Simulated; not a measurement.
# Magnetic state of La2FeSe2O2 from several starts, part 2 of 2

Aim: find out whether La2FeSe2O2 carries moments, and which collinear order costs least.

Plane-wave spin-polarised DFT; first run at LDA; each input names its own settings.

So far, largest site moment (μB): step 2 (start 1: ferro +) 3.00; step 3 (run 2 (antiferro q=(0,1/2,0) +−)) 2.97.

In doubt: couplings from runs with rigid moments are approximate, which bears on exchange couplings and what follows from them.

## (4) Start 3: antiferro q=(1/2,1/2,0) +−

Level of this step: LDA; plane-wave spin-polarised DFT, collinear, default PAW files, self-consistent single point.

The density is converged from the given moments; the state reached depends on that start.

This order needs a doubled cell of 14 atoms.

This run holds the same structure in another cell (a 6.015 → 12.031 Å, b 12.031 → 11.355 Å, α 119.5 → 121.5°, γ 38.6 → 19.3°).

Contents of input.yaml:

```yaml
crystal:
  lattice:
    - [11.3548465962, -3.97525507, 0.0]
    - [11.3548465962, 0.0, 0.0]
    - [-3.7539767042, 0.0, 6.1311718212]
  atoms:
    - { symbol: La, position: [0.0, 0.19312139, 0.74387124] }
    - { symbol: La, position: [0.5, 0.19312139, 0.74387124] }
    - { symbol: La, position: [0.0, 0.80687861, 0.25612876] }
    - { symbol: La, position: [0.5, 0.80687861, 0.25612876] }
    - { symbol: Fe, position: [0.0, 0.0, 0.0], spin: 4.0 }
    - { symbol: Fe, position: [0.5, 0.0, 0.0], spin: -4.0 }
    - { symbol: Se, position: [0.0, 0.44302505, 0.6855958] }
    - { symbol: Se, position: [0.5, 0.44302505, 0.6855958] }
    - { symbol: Se, position: [0.0, 0.55697495, 0.3144042] }
    - { symbol: Se, position: [0.5, 0.55697495, 0.3144042] }
    - { symbol: O, position: [0.0, 0.8075321, 0.92030584] }
    - { symbol: O, position: [0.5, 0.8075321, 0.92030584] }
    - { symbol: O, position: [0.0, 0.1924679, 0.07969416] }
    - { symbol: O, position: [0.5, 0.1924679, 0.07969416] }
magnetization:
  spin_polarized: true
kpoints:
  mp_grid: { grid: [4, 8, 6] }
hamiltonian:
  xc: lda
scf:
  occupations: { method: fermi_dirac, width: 0.05 }
  lower_state_search: "off"
checkpoint:
  write: ground.run
  compress: false
  write_wavefunctions: false
  write_every: 100000
```

Started as:

```bash
> dft run input.yaml --threads 4 --pin off --max-ram 8192MiB --backend cpu --events-out ev --progress --plain --runs-dir out
```

Numbers of over 12 decimals in the logs are rounded to 6 here.

The program printed:

```text
[...]
Free energy (F): -56918.684342 eV
[...]
Internal energy: -56918.617862 eV  (E = F + TS)
E sigma→0 (E₀):  -56918.651102 eV
Entropy (-TS):   -0.066481 eV (-4.749 meV/atom)
Fermi energy:    11.420240 eV
[...]
[key lines of the parts left out:]
SCF converged after 17 iterations
Magnetization: -0.0000 μB (82.0000 up, 82.0000 down)
```

The job ended after 61 s (4 threads of Intel Xeon Platinum 8488C (Sapphire Rapids), shared host; peak memory 2.7 GiB; 4 min of CPU time).

Site moment by atom:

```
atom  site moment (μB)
 La1              0.01
 La2             -0.01
 La3              0.01
 La4             -0.01
 Fe5              2.99
 Fe6             -2.99
 Se7             -0.09
 Se8              0.09
 Se9             -0.09
Se10              0.09
 O11              0.07
 O12             -0.07
 O13              0.07
 O14             -0.07
```

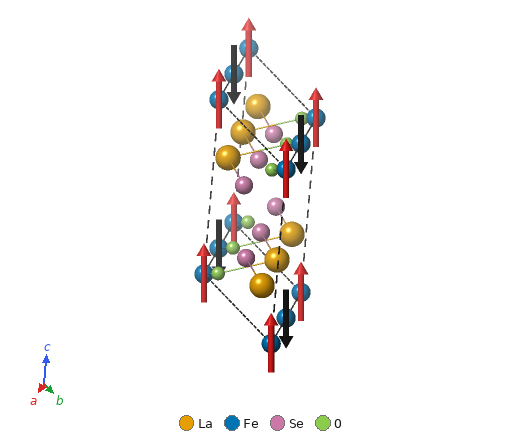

Site moment as arrows, the longest 2.99 μB. Up and down stand for the sign. Arrows give size and sign along the axis of quantisation, drawn up and down the page. The two directions have two colours. Bonds to atoms that aren't drawn are left out. Some periodic images of atoms are drawn too.

The run ends antiferromagnetic, with moments up to 2.99 μB, 0.362 meV an atom below the first run in free energy.

## (5) Ranking

Lowest of the starts tried; no proof of the ground state. Ranking, by row:

```
               typed order        final state  order kept  energy over the lowest (meV an atom)  energy (meV a magnetic atom)  largest moment (μB)  net moment (μB a cell)  atoms
antiferro q=(1/2,1/2,0) +-  antiferromagnetic         yes                                     0                             0                 2.99                       0     14
                   ferro +      ferromagnetic         yes                                 0.362                         2.536                3.001                       4      7
  antiferro q=(0,1/2,0) +-  antiferromagnetic         yes                                 1.159                         8.111                2.975                       0     14
```

## (6) Check by the couplings

Couplings from a run on the lowest state (rigid moments), the nearest shells, then any above a tenth of the largest J:

```
 pair  distance (Å)  mean J (meV)  range within the shell (meV)
Fe–Fe          3.98         0.414                             0
Fe–Fe          6.02        -0.137                             0
Fe–Fe          6.73       -0.0279                             0
Fe–Fe          7.19        -0.849                             0
Fe–Fe          7.95        -0.588                             0
Fe–Fe          8.21        -0.295                             0
Fe–Fe          8.23       -0.0493                             0
Fe–Fe          8.77        -0.455                             0
```

With E = −Σ J e·e over ordered pairs, summed pair by pair out to 11.83 Å, the orders cost (meV a magnetic atom):

```
               typed order  self-consistent  from the couplings
antiferro q=(1/2,1/2,0) +-              0.0                 0.0
                   ferro +              2.5                 5.3
  antiferro q=(0,1/2,0) +-              8.1                 2.0
```

## (7) What came out

| Quantity | Value |
| --- | --- |
| lowest state found | antiferromagnetic (typed antiferro q=(1/2,1/2,0) +−) |
| largest site moment in that state | 2.99 μB |
| net moment a cell in that state | 0 μB |
| next state | ferromagnetic, 2.54 meV a magnetic atom higher |

Of the runs that finished, the antiferromagnetic state from the start «antiferro q=(1/2,1/2,0) +−» lies lowest, with moments up to 2.99 μB, 2.5 meV a magnetic atom below the next, a ferromagnetic state. The moments on Fe change by no more than 1 % between the orders, so they keep their size. A coupling run on the lowest state with moments reads a negative rotation (-10 meV a cell at q = (0.25, 0.00, -0.50) of its cell, a point of a coarse mesh), so another order, collinear or not, may lie lower; for orders in the ranking the self-consistent energies outweigh this reading. The couplings rank the orders otherwise than the self-consistent runs; why was not tested. These are free energies at a smearing of 0.05 eV; extrapolated to zero width the step to the next state is 2.96 meV a magnetic atom.

**Limits.** Only free energies at a smearing of 0.05 eV are compared; with states at the Fermi level the differences shift at zero width. Only 3 distinct end states were reached, which is no proof of the ground state: further patterns and wavevectors are not in the ranking. The cell is a computed entry of a database, at its computed volume; whether it is the phase that this substance takes at low temperature was not checked, so the results belong to this structure alone. The program's own search for lower states was off in the run that this rests on.

[Logs and program files are shortened in this print: banners, set-up blocks, solver, clock and traceback lines can be left out without a mark of their own.]

[Logs are printed without paths, hosts, clocks, repeated set-up lines and the standing remarks that a program may print on its own settings, such as how far it seeks lower states.]

[Hosts, paths, dates, database ids (printed as entryN), source tags and the programs' standing remarks are cut or masked in the printed files.]

[Where a cell is said to come from a database of computed structures, the database is the Materials Project.]
